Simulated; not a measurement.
## Geometry relaxation, with input and output: GaPtN (part 1 of 4)

System: GaPtN (interface cell, 36 atoms in the cell).
Method: DFT PBE, scalar-relativistic, plane waves, PAW, no spin polarisation.

The structure derives from an entry of the Crystallography Open Database. It belongs to a series of runs on one base structure; here: film shifted by (0, 0) in the plane.

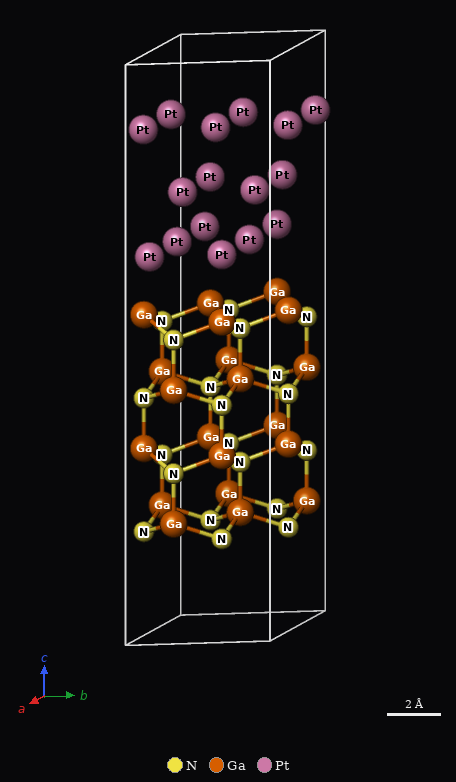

The structure as given in the input (ball-and-stick view of the cell of the calculation, with the vacuum cut short, seen slightly off an axis).

Input file:
```yaml
crystal:
  lattice:
    - [5.5744824363, 0.0, 0.0]
    - [-2.7872412181, 4.8276434027, 0.0]
    - [0.0, 0.0, 30.7783952948]
  atoms:
    - { symbol: "N", position: [0.3333333333, 0.3333333333, 0.2436774214] }
    - { symbol: "N", position: [0.6666666667, 0.0, 0.2436774214] }
    - { symbol: "N", position: [0.0, 0.6666666667, 0.2436774214] }
    - { symbol: Ga, position: [0.0, 0.3333333333, 0.26467506] }
    - { symbol: Ga, position: [0.3333333333, 0.0, 0.26467506] }
    - { symbol: Ga, position: [0.6666666667, 0.6666666667, 0.26467506] }
    - { symbol: "N", position: [0.0, 0.3333333333, 0.3288512974] }
    - { symbol: "N", position: [0.3333333333, 0.0, 0.3288512974] }
    - { symbol: "N", position: [0.6666666667, 0.6666666667, 0.3288512974] }
    - { symbol: Ga, position: [0.3333333333, 0.3333333333, 0.349848936] }
    - { symbol: Ga, position: [0.6666666667, 0.0, 0.349848936] }
    - { symbol: Ga, position: [0.0, 0.6666666667, 0.349848936] }
    - { symbol: "N", position: [0.3333333333, 0.3333333333, 0.4140251734] }
    - { symbol: "N", position: [0.6666666667, 0.0, 0.4140251734] }
    - { symbol: "N", position: [0.0, 0.6666666667, 0.4140251734] }
    - { symbol: Ga, position: [0.0, 0.3333333333, 0.435022812] }
    - { symbol: Ga, position: [0.3333333333, 0.0, 0.435022812] }
    - { symbol: Ga, position: [0.6666666667, 0.6666666667, 0.435022812] }
    - { symbol: "N", position: [0.0, 0.3333333333, 0.4991990494] }
    - { symbol: "N", position: [0.3333333333, 0.0, 0.4991990494] }
    - { symbol: "N", position: [0.6666666667, 0.6666666667, 0.4991990494] }
    - { symbol: Ga, position: [0.3333333333, 0.3333333333, 0.5201966881] }
    - { symbol: Ga, position: [0.6666666667, 0.0, 0.5201966881] }
    - { symbol: Ga, position: [0.0, 0.6666666667, 0.5201966881] }
    - { symbol: Pt, position: [0.0, 0.6666666667, 0.6059711404] }
    - { symbol: Pt, position: [0.5, 0.6666666667, 0.6059711404] }
    - { symbol: Pt, position: [0.0, 0.1666666667, 0.6059711404] }
    - { symbol: Pt, position: [0.5, 0.1666666667, 0.6059711404] }
    - { symbol: Pt, position: [0.8346785646, 0.8319881021, 0.6811468595] }
    - { symbol: Pt, position: [0.3346785646, 0.8319881021, 0.6811468595] }
    - { symbol: Pt, position: [0.8346785646, 0.3319881021, 0.6811468595] }
    - { symbol: Pt, position: [0.3346785646, 0.3319881021, 0.6811468595] }
    - { symbol: Pt, position: [0.6693571291, 0.9973095375, 0.7563225786] }
    - { symbol: Pt, position: [0.1693571291, 0.9973095375, 0.7563225786] }
    - { symbol: Pt, position: [0.6693571291, 0.4973095375, 0.7563225786] }
    - { symbol: Pt, position: [0.1693571291, 0.4973095375, 0.7563225786] }
basis:
  ecutwfc: 420
kpoints:
  mp_grid: { grid: [9, 9, 1] }
hamiltonian:
  xc: pbe
scf:
  occupations: { method: gaussian, width: 0.1 }
output:
  forces: true
  eigenvalues: true
  populations: true
  write_density: true
  write_potential: true
  elf: true
  volumetric_format: npy
relax:
  adjacent_minimum: "off"
  f_tol: 0.03
  max_steps: 70
efield:
  axis: 3
  dipole_correction: true
  ramp_width: 0.04
```

Launched with:
```bash
dft run input.yaml --threads 8 --pin off --max-ram 20480MiB --backend cpu --events-out ev --progress --plain --runs-dir out
```

Output:
```
Engine: dft, x86_64-unknown-linux-gnu
Pseudopotentials: kind: paw
Pseudopotential: N, paw, valence charge 5, recommended cutoff 420 eV (normal), N.paw
Pseudopotential: Ga, paw, valence charge 13, recommended cutoff 420 eV (normal), Ga.paw
Pseudopotential: Pt, paw, valence charge 18, recommended cutoff 420 eV (normal), Pt.paw
Functional definition: PBE
  parameter kappa = 0.804
  parameter beta = 0.06672455060314922
  exchange = pbe_x(kappa = kappa, mu = beta*pi^2/3)
  correlation = pbe_c(beta = beta)
Crystal: 36 atoms, lattice volume = 828.296 Å³
Basis set: ecut = 420 eV, 16267 PW (Γ), exchange–correlation on 80×80×432 points (8 copies of the dense FFT grid, shifted against one another)
Bands: 260, of which v1, the nominal top of the filled ones, is band 216 counted from 1 (215 counted from 0)
Symmetry: 1 space group operations
Space group: P1 (ITA 1), of the structure as read, at distance tolerance 9.4e-5 Å
k-points: 41 of 81 (time reversal used)
Non-local potential: N, projectors of the file, l = 0: 2, l = 1: 2, l = 2: 1
Non-local potential: Ga, projectors of the file, l = 0: 2, l = 1: 2, l = 2: 3, l = 3: 1
Non-local potential: Pt, projectors of the file, l = 0: 3, l = 1: 2, l = 2: 2, l = 3: 1
PAW form: soft (Blöchl's): semilocal exchange-correlation on the pseudo side does not see the compensation charge
PAW one-centre angular grid: N, 110 points (default); XC on 64 Gauss nodes
PAW one-centre angular grid: Ga, 590 points (default); XC on 64 Gauss nodes
PAW one-centre angular grid: Pt, 590 points (default); XC on 64 Gauss nodes
Initial density: superposition of atomic densities (neutral atoms: chi_scale 0, normalization atom), corrected by the library's trained network
Initial wavefunctions: pseudopotential atomic-orbital guess
Functional: x = pbe(κ = 0.804, μ = 0.2195149727645171), c = pbe(β = 0.06672455060314922)
SCF iter   1: F=—  HF=-200281.947897 eV  |F-HF|=—  |Δ(HF+E_count)|=         —  Δρ=1.65e-2  dr2=4.08e1  ethr=1.77e-3  p=0.293 e·Å  D=6.41e-2 V/Å  ΔV_dip=-1.97 eV  dr2_dipole=2.26e1  V_vac-E_F(+/−)=5.33/7.30 eV  ⟨swp⟩=6.9  Hψ=40575  notcnv=0  defer=1030
efield: sawtooth ramp at fractional position 0.9800 (placed from the atoms, in the widest stretch of the axis that holds none; the zero of the levels goes with the place), width 0.0400; the density the first Hamiltonian is built on has a dipole p = 0.293 e·Å; the dipole correction subtracts the counter field D = 6.41e-2 V/Å, which shifts the + side's vacuum level by -1.97 eV against the − side's; the planar-averaged density in the ramp window peaks in size at 1.9e-5 e/Å³
preconditioner: auto → LDOS  [metal: Δε(μ)=0.002 eV  Ē_g=12.569 eV  σ=0.100 eV  W_gap=0.01  n_scr=202 (ndim 8)  ℏωp=23.7 eV  f_vac=0.395  D(μ)=28.78/eV (n_scr^D=216)  β→1.0]
SCF iter   2: F=—  HF=-200281.796247 eV  |F-HF|=—  |Δ(HF+E_count)|=   1.52e-1  Δρ=1.45e-2  dr2=2.35e1  ethr=1.77e-3  p=0.264 e·Å  D=5.76e-2 V/Å  ΔV_dip=-1.77 eV  dr2_dipole=2.20e1  V_vac-E_F(+/−)=5.78/7.55 eV  ⟨swp⟩=2.0  Hψ=12517  notcnv=0  defer=1383
SCF iter   3: F=—  HF=-200281.640986 eV  |F-HF|=—  |Δ(HF+E_count)|=   1.55e-1  Δρ=3.60e-3  dr2=1.29e0  ethr=1.77e-3  p=0.260 e·Å  D=5.69e-2 V/Å  ΔV_dip=-1.75 eV  dr2_dipole=1.34e0  V_vac-E_F(+/−)=5.71/7.46 eV  ⟨swp⟩=1.4  Hψ=11234  notcnv=0  defer=1265
SCF iter   4: F=—  HF=-200281.641395 eV  |F-HF|=—  |Δ(HF+E_count)|=   4.09e-4  Δρ=1.58e-3  dr2=4.53e-1  ethr=2.98e-4  p=0.260 e·Å  D=5.69e-2 V/Å  ΔV_dip=-1.75 eV  dr2_dipole=2.54e-1  V_vac-E_F(+/−)=5.73/7.48 eV  ⟨swp⟩=1.1  Hψ=10442  notcnv=0  defer=1275
SCF iter   5: F=—  HF=-200281.640131 eV  |F-HF|=—  |Δ(HF+E_count)|=   1.26e-3  Δρ=9.34e-4  dr2=4.26e-2  ethr=1.05e-4  p=0.259 e·Å  D=5.67e-2 V/Å  ΔV_dip=-1.74 eV  dr2_dipole=2.06e-3  V_vac-E_F(+/−)=5.74/7.48 eV  ⟨swp⟩=1.0  Hψ=9279  notcnv=0  defer=1275
SCF iter   6: F=—  HF=-200281.639389 eV  |F-HF|=—  |Δ(HF+E_count)|=   7.42e-4  Δρ=8.71e-4  dr2=3.38e-2  ethr=9.85e-6  p=0.256 e·Å  D=5.60e-2 V/Å  ΔV_dip=-1.72 eV  dr2_dipole=2.64e-2  V_vac-E_F(+/−)=5.76/7.48 eV  ⟨swp⟩=1.3  Hψ=9382  notcnv=0  defer=1275
SCF iter   7: F=—  HF=-200281.639329 eV  |F-HF|=—  |Δ(HF+E_count)|=   6.01e-5  Δρ=5.94e-4  dr2=1.04e-2  ethr=7.83e-6  p=0.257 e·Å  D=5.62e-2 V/Å  ΔV_dip=-1.73 eV  dr2_dipole=3.95e-3  V_vac-E_F(+/−)=5.76/7.49 eV  ⟨swp⟩=1.0  Hψ=9279  notcnv=0  defer=1275
SCF iter   8: F=—  HF=-200281.640045 eV  |F-HF|=—  |Δ(HF+E_count)|=   7.16e-4  Δρ=3.73e-4  dr2=3.61e-3  ethr=2.40e-6  p=0.258 e·Å  D=5.63e-2 V/Å  ΔV_dip=-1.73 eV  dr2_dipole=9.74e-4  V_vac-E_F(+/−)=5.75/7.48 eV  ⟨swp⟩=2.0  Hψ=10347  notcnv=0  defer=1275
SCF iter   9: F=—  HF=-200281.639886 eV  |F-HF|=—  |Δ(HF+E_count)|=   1.58e-4  Δρ=1.58e-4  dr2=1.09e-3  ethr=8.36e-7  p=0.257 e·Å  D=5.61e-2 V/Å  ΔV_dip=-1.73 eV  dr2_dipole=2.79e-4  V_vac-E_F(+/−)=5.76/7.48 eV  ⟨swp⟩=2.0  Hψ=11680  notcnv=0  defer=1275
SCF iter  10: F=—  HF=-200281.639876 eV  |F-HF|=—  |Δ(HF+E_count)|=   1.08e-5  Δρ=9.82e-5  dr2=2.27e-4  ethr=2.52e-7  p=0.257 e·Å  D=5.61e-2 V/Å  ΔV_dip=-1.73 eV  dr2_dipole=8.31e-5  V_vac-E_F(+/−)=5.75/7.48 eV  ⟨swp⟩=2.0  Hψ=10964  notcnv=0  defer=1275
SCF iter  11: F=—  HF=-200281.639875 eV  |F-HF|=—  |Δ(HF+E_count)|=   9.51e-7  Δρ=4.05e-5  dr2=5.63e-5  ethr=5.25e-8  p=0.256 e·Å  D=5.59e-2 V/Å  ΔV_dip=-1.72 eV  dr2_dipole=1.79e-5  V_vac-E_F(+/−)=5.76/7.48 eV  ⟨swp⟩=2.0  Hψ=12167  notcnv=0  defer=1275
SCF iter  12: F=-200281.639862 eV  HF=-200281.639879 eV  |F-HF|=1.69e-5  |Δ(HF+E_count)|=   4.17e-6  Δρ=2.63e-5  dr2=1.84e-5  ethr=5.21e-9  p=0.256 e·Å  D=5.59e-2 V/Å  ΔV_dip=-1.72 eV  dr2_dipole=4.71e-6  V_vac-E_F(+/−)=5.76/7.48 eV  ⟨swp⟩=26.0  Hψ=124386  notcnv=0
SCF 1 converged in 12 iterations: F = -200281.639862 eV  dr2 = 1.84e-5
  greatest PAW one-centre occupation: 1.000 electrons in one spin orbital (limit 2), on the Pt atom at site 24 (counted from 0), in its partial waves of l = 0
relax step   1: F+E_penalty+E_count = -200281.63986190 eV  Δ(F+E_penalty+E_count) = +0.000e0 eV  max|allowed force component| = 1.852e0 eV/Å  Δτ_max = 0.0000 Å  (12 SCF iters, dr2 threshold 2.25e-5 eV, accepted)
Initial density: handed on by an earlier stage of this run
Initial wavefunctions: those handed on with the density
iter 1 solved again at ethr=4.48e-4 eV; its pass at ethr=3.10e-3 eV (dr2=1.94e0 eV) is discarded
SCF iter   1: F=—  HF=-200282.666229 eV  |F-HF|=—  |Δ(HF+E_count)|=         —  Δρ=1.27e-2  dr2=1.95e0  ethr=4.48e-4  p=0.256 e·Å  D=5.59e-2 V/Å  ΔV_dip=-1.72 eV  dr2_dipole=8.39e-1  V_vac-E_F(+/−)=5.82/7.54 eV  ⟨swp⟩=1.0  Hψ=34703  notcnv=0  defer=1222
efield: sawtooth ramp at fractional position 0.9800 (handed on by an earlier solve), width 0.0400; the density the first Hamiltonian is built on has a dipole p = 0.256 e·Å; the dipole correction subtracts the counter field D = 5.59e-2 V/Å, which shifts the + side's vacuum level by -1.72 eV against the − side's; the planar-averaged density in the ramp window peaks in size at 8.6e-6 e/Å³
preconditioner: auto → LDOS  [metal: Δε(μ)=0.004 eV  Ē_g=12.597 eV  σ=0.100 eV  W_gap=0.03  n_scr=202 (ndim 8)  ℏωp=23.7 eV  f_vac=0.396  D(μ)=43.26/eV (n_scr^D=420)  β→1.0]
SCF iter   2: F=—  HF=-200282.596289 eV  |F-HF|=—  |Δ(HF+E_count)|=   6.99e-2  Δρ=1.11e-2  dr2=1.03e1  ethr=4.48e-4  p=0.236 e·Å  D=5.15e-2 V/Å  ΔV_dip=-1.58 eV  dr2_dipole=9.54e0  V_vac-E_F(+/−)=5.71/7.29 eV  ⟨swp⟩=2.3  Hψ=18021  notcnv=0  defer=1222  recentre
SCF iter   3: F=—  HF=-200282.439654 eV  |F-HF|=—  |Δ(HF+E_count)|=   1.57e-1  Δρ=6.88e-3  dr2=4.69e0  ethr=4.48e-4  p=0.245 e·Å  D=5.36e-2 V/Å  ΔV_dip=-1.65 eV  dr2_dipole=4.54e0  V_vac-E_F(+/−)=5.75/7.40 eV  ⟨swp⟩=2.0  Hψ=12940  notcnv=0  defer=1383
SCF iter   4: F=—  HF=-200282.456109 eV  |F-HF|=—  |Δ(HF+E_count)|=   1.65e-2  Δρ=4.33e-3  dr2=7.89e-1  ethr=4.48e-4  p=0.237 e·Å  D=5.17e-2 V/Å  ΔV_dip=-1.59 eV  dr2_dipole=3.91e-1  V_vac-E_F(+/−)=5.86/7.45 eV  ⟨swp⟩=2.0  Hψ=12781  notcnv=0  defer=1383
SCF iter   5: F=—  HF=-200282.419261 eV  |F-HF|=—  |Δ(HF+E_count)|=   3.68e-2  Δρ=2.26e-3  dr2=1.63e-1  ethr=1.83e-4  p=0.245 e·Å  D=5.35e-2 V/Å  ΔV_dip=-1.65 eV  dr2_dipole=4.18e-2  V_vac-E_F(+/−)=5.78/7.43 eV  ⟨swp⟩=2.0  Hψ=13657  notcnv=0  defer=1383
SCF iter   6: F=—  HF=-200282.408231 eV  |F-HF|=—  |Δ(HF+E_count)|=   1.10e-2  Δρ=1.28e-3  dr2=2.08e-1  ethr=3.78e-5  p=0.228 e·Å  D=4.99e-2 V/Å  ΔV_dip=-1.54 eV  dr2_dipole=1.54e-1  V_vac-E_F(+/−)=5.81/7.35 eV  ⟨swp⟩=2.1  Hψ=13884  notcnv=0  defer=1383
SCF iter   7: F=—  HF=-200282.405491 eV  |F-HF|=—  |Δ(HF+E_count)|=   2.74e-3  Δρ=8.00e-4  dr2=1.71e-2  ethr=3.78e-5  p=0.216 e·Å  D=4.72e-2 V/Å  ΔV_dip=-1.45 eV  dr2_dipole=3.90e-4  V_vac-E_F(+/−)=5.80/7.26 eV  ⟨swp⟩=1.1  Hψ=9280  notcnv=0  defer=1383
SCF iter   8: F=—  HF=-200282.404055 eV  |F-HF|=—  |Δ(HF+E_count)|=   1.44e-3  Δρ=5.72e-4  dr2=5.77e-3  ethr=3.95e-6  p=0.204 e·Å  D=4.47e-2 V/Å  ΔV_dip=-1.37 eV  dr2_dipole=2.29e-3  V_vac-E_F(+/−)=5.80/7.17 eV  ⟨swp⟩=2.0  Hψ=17543  notcnv=0  defer=1386
SCF iter   9: F=—  HF=-200282.403594 eV  |F-HF|=—  |Δ(HF+E_count)|=   4.61e-4  Δρ=3.61e-4  dr2=1.35e-3  ethr=1.33e-6  p=0.192 e·Å  D=4.19e-2 V/Å  ΔV_dip=-1.29 eV  dr2_dipole=1.72e-5  V_vac-E_F(+/−)=5.81/7.10 eV  ⟨swp⟩=2.0  Hψ=12882  notcnv=0  defer=1386
SCF iter  10: F=—  HF=-200282.403668 eV  |F-HF|=—  |Δ(HF+E_count)|=   7.38e-5  Δρ=2.60e-4  dr2=6.76e-4  ethr=3.13e-7  p=0.189 e·Å  D=4.12e-2 V/Å  ΔV_dip=-1.27 eV  dr2_dipole=8.67e-5  V_vac-E_F(+/−)=5.80/7.07 eV  ⟨swp⟩=2.0  Hψ=16474  notcnv=0  defer=1380
SCF iter  11: F=—  HF=-200282.403711 eV  |F-HF|=—  |Δ(HF+E_count)|=   4.29e-5  Δρ=2.21e-4  dr2=6.68e-4  ethr=1.56e-7  p=0.188 e·Å  D=4.10e-2 V/Å  ΔV_dip=-1.26 eV  dr2_dipole=2.23e-4  V_vac-E_F(+/−)=5.81/7.07 eV  ⟨swp⟩=2.0  Hψ=12764  notcnv=0  defer=1380
SCF iter  12: F=—  HF=-200282.403749 eV  |F-HF|=—  |Δ(HF+E_count)|=   3.81e-5  Δρ=1.55e-4  dr2=6.73e-4  ethr=1.55e-7  p=0.188 e·Å  D=4.11e-2 V/Å  ΔV_dip=-1.26 eV  dr2_dipole=4.03e-4  V_vac-E_F(+/−)=5.80/7.07 eV  ⟨swp⟩=2.0  Hψ=12673  notcnv=0  defer=1380
SCF iter  13: F=—  HF=-200282.403749 eV  |F-HF|=—  |Δ(HF+E_count)|=   2.42e-7  Δρ=9.31e-5  dr2=1.97e-4  ethr=1.55e-7  p=0.188 e·Å  D=4.11e-2 V/Å  ΔV_dip=-1.27 eV  dr2_dipole=6.03e-5  V_vac-E_F(+/−)=5.80/7.07 eV  ⟨swp⟩=1.0  Hψ=9320  notcnv=0  defer=1380
SCF iter  14: F=-200282.403710 eV  HF=-200282.403754 eV  |F-HF|=4.44e-5  |Δ(HF+E_count)|=   5.04e-6  Δρ=4.88e-5  dr2=5.73e-5  ethr=2.31e-8  p=0.189 e·Å  D=4.13e-2 V/Å  ΔV_dip=-1.27 eV  dr2_dipole=7.88e-7  V_vac-E_F(+/−)=5.80/7.08 eV  ⟨swp⟩=21.7  Hψ=117144  notcnv=0
SCF 2 converged in 14 iterations: F = -200282.403710 eV  dr2 = 5.73e-5
[... from here on the iterations of each SCF are left out, up to the last one ...]
relax step   2: F+E_penalty+E_count = -200282.40371001 eV  Δ(F+E_penalty+E_count) = -7.638e-1 eV  max|allowed force component| = 1.286e0 eV/Å  Δτ_max = 0.1947 Å  (14 SCF iters, dr2 threshold 1.00e-4 eV, accepted)
[... from here on the SCF iterations and repeated set-up lines of each step are left out, up to the last step ...]
SCF 3 converged in 12 iterations: F = -200282.792564 eV  dr2 = 2.36e-5
relax step   3: F+E_penalty+E_count = -200282.79256413 eV  Δ(F+E_penalty+E_count) = -3.889e-1 eV  max|allowed force component| = 4.809e-1 eV/Å  Δτ_max = 0.1703 Å  (12 SCF iters, dr2 threshold 1.00e-4 eV, accepted)
SCF 4 converged in 9 iterations: F = -200282.851001 eV  dr2 = 1.65e-5
relax step   4: F+E_penalty+E_count = -200282.85100091 eV  Δ(F+E_penalty+E_count) = -5.844e-2 eV  max|allowed force component| = 9.785e-2 eV/Å  Δτ_max = 0.0477 Å  (9 SCF iters, dr2 threshold 3.24e-5 eV, accepted)
SCF 5 converged in 15 iterations: F = -200282.855067 eV  dr2 = 3.69e-8
relax step   5: F+E_penalty+E_count = -200282.85506740 eV  Δ(F+E_penalty+E_count) = -4.066e-3 eV  max|allowed force component| = 7.142e-2 eV/Å  Δτ_max = 0.0189 Å  (15 SCF iters, accepted)
SCF iter   1: F=—  HF=-200282.855705 eV  |F-HF|=—  |Δ(HF+E_count)|=         —  Δρ=5.92e-4  dr2=6.91e-3  ethr=4.82e-5  p=0.072 e·Å  D=1.57e-2 V/Å  ΔV_dip=-0.48 eV  dr2_dipole=4.34e-3  V_vac-E_F(+/−)=5.80/6.28 eV  ⟨swp⟩=2.0  Hψ=13458  notcnv=0  defer=1308
efield: sawtooth ramp at fractional position 0.9800 (handed on by an earlier solve), width 0.0400; the density the first Hamiltonian is built on has a dipole p = 0.072 e·Å; the dipole correction subtracts the counter field D = 1.57e-2 V/Å, which shifts the + side's vacuum level by -0.48 eV against the − side's; the planar-averaged density in the ramp window peaks in size at 1.2e-5 e/Å³
preconditioner: auto → LDOS  [metal: Δε(μ)=0.002 eV  Ē_g=12.590 eV  σ=0.100 eV  W_gap=0.01  n_scr=202 (ndim 8)  ℏωp=23.7 eV  f_vac=0.402  D(μ)=39.26/eV (n_scr^D=370)  β→1.0]
SCF iter   2: F=—  HF=-200282.855217 eV  |F-HF|=—  |Δ(HF+E_count)|=   4.88e-4  Δρ=3.03e-4  dr2=2.97e-3  ethr=1.60e-6  p=0.073 e·Å  D=1.59e-2 V/Å  ΔV_dip=-0.49 eV  dr2_dipole=2.43e-3  V_vac-E_F(+/−)=5.79/6.28 eV  ⟨swp⟩=2.0  Hψ=16155  notcnv=0  defer=1349
SCF iter   3: F=—  HF=-200282.855390 eV  |F-HF|=—  |Δ(HF+E_count)|=   1.72e-4  Δρ=2.34e-4  dr2=2.13e-3  ethr=6.87e-7  p=0.071 e·Å  D=1.56e-2 V/Å  ΔV_dip=-0.48 eV  dr2_dipole=2.78e-4  V_vac-E_F(+/−)=5.80/6.28 eV  ⟨swp⟩=2.0  Hψ=16515  notcnv=0  defer=1349
SCF iter   4: F=—  HF=-200282.855170 eV  |F-HF|=—  |Δ(HF+E_count)|=   2.20e-4  Δρ=9.80e-5  dr2=4.79e-4  ethr=4.93e-7  p=0.073 e·Å  D=1.59e-2 V/Å  ΔV_dip=-0.49 eV  dr2_dipole=2.28e-4  V_vac-E_F(+/−)=5.80/6.29 eV  ⟨swp⟩=2.0  Hψ=15408  notcnv=0  defer=1349
SCF iter   5: F=—  HF=-200282.855143 eV  |F-HF|=—  |Δ(HF+E_count)|=   2.70e-5  Δρ=3.41e-5  dr2=1.49e-5  ethr=1.11e-7  p=0.073 e·Å  D=1.59e-2 V/Å  ΔV_dip=-0.49 eV  dr2_dipole=3.62e-6  V_vac-E_F(+/−)=5.80/6.29 eV  ⟨swp⟩=2.0  Hψ=13010  notcnv=0  defer=1349
SCF iter   6: F=—  HF=-200282.856049 eV  |F-HF|=—  |Δ(HF+E_count)|=   9.06e-4  Δρ=1.80e-5  dr2=7.24e-6  ethr=3.45e-9  p=0.073 e·Å  D=1.59e-2 V/Å  ΔV_dip=-0.49 eV  dr2_dipole=1.83e-7  V_vac-E_F(+/−)=5.80/6.29 eV  ⟨swp⟩=2.2  Hψ=16260  notcnv=0  defer=1349
SCF iter   7: F=—  HF=-200282.856054 eV  |F-HF|=—  |Δ(HF+E_count)|=   5.10e-6  Δρ=1.16e-5  dr2=5.24e-6  ethr=1.68e-9  p=0.073 e·Å  D=1.59e-2 V/Å  ΔV_dip=-0.49 eV  dr2_dipole=1.29e-6  V_vac-E_F(+/−)=5.80/6.29 eV  ⟨swp⟩=2.1  Hψ=11482  notcnv=0  defer=1349
SCF iter   8: F=—  HF=-200282.856057 eV  |F-HF|=—  |Δ(HF+E_count)|=   2.88e-6  Δρ=4.82e-6  dr2=9.86e-7  ethr=1.21e-9  p=0.073 e·Å  D=1.59e-2 V/Å  ΔV_dip=-0.49 eV  dr2_dipole=5.50e-8  V_vac-E_F(+/−)=5.80/6.29 eV  ⟨swp⟩=2.0  Hψ=12434  notcnv=0  defer=1349
SCF iter   9: F=—  HF=-200282.856057 eV  |F-HF|=—  |Δ(HF+E_count)|=   5.24e-7  Δρ=2.66e-6  dr2=4.06e-7  ethr=2.28e-10  p=0.073 e·Å  D=1.59e-2 V/Å  ΔV_dip=-0.49 eV  dr2_dipole=9.67e-8  V_vac-E_F(+/−)=5.80/6.29 eV  ⟨swp⟩=2.5  Hψ=13893  notcnv=0  defer=1349
SCF iter  10: F=-200282.856057 eV  HF=-200282.856057 eV  |F-HF|=3.69e-8  |Δ(HF+E_count)|=   1.66e-8  Δρ=9.86e-7  dr2=5.26e-8  ethr=2.31e-11  p=0.073 e·Å  D=1.59e-2 V/Å  ΔV_dip=-0.49 eV  dr2_dipole=1.35e-9  V_vac-E_F(+/−)=5.80/6.29 eV  ⟨swp⟩=14.4  Hψ=90611  notcnv=0
SCF 6 converged in 10 iterations: F = -200282.856057 eV  dr2 = 5.26e-8
relax step   6: F+E_penalty+E_count = -200282.85605738 eV  Δ(F+E_penalty+E_count) = -9.900e-4 eV  max|allowed force component| = 1.572e-2 eV/Å  Δτ_max = 0.0060 Å  (10 SCF iters, accepted)
```

Cost: the PBE relaxation behind this (36 atoms in its input) took 19 min on 8 threads of Intel Xeon Platinum 8488C (Sapphire Rapids), with a peak memory of 11 GiB. The host was shared, so the time is rough. The program was a development build.
